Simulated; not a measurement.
# Relaxation around N on the O site in SiO₂

N on the O site in SiO₂, a crystal with space group P3₁21: neutral, in a supercell of 72 atoms whose total spin moment was set to 1 μB. The atoms were relaxed with r²SCAN.

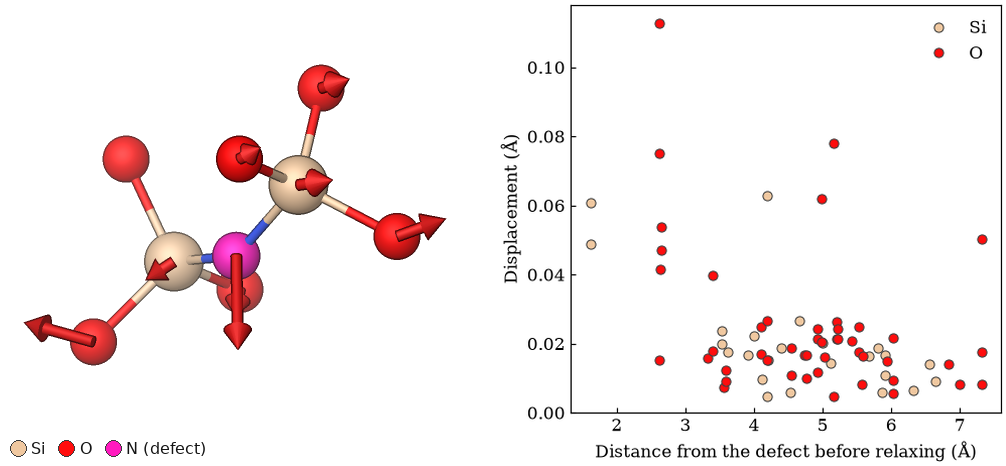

Left: the surroundings of the defect before relaxing, with arrows 10 times as long as the displacements. Right: how far each other atom moves.

The nearest neighbours of the N atom are two Si. Their distance from it grows from 1.61 to 1.70 Å on average. N itself leaves the site's centre by 0.16 Å. The largest displacement of another atom is 0.11 Å; beyond 4.9 Å, half the shortest distance between a defect and its periodic image, no atom moves by more than 0.08 Å.

Measured cost: 3.4 min on 8 threads of Arm Neoverse V2, shared host (relaxation of atoms, r2SCAN, spin-polarised, Si24NO47, 72 atoms, k-mesh 1×1×1, cutoff 500 eV).
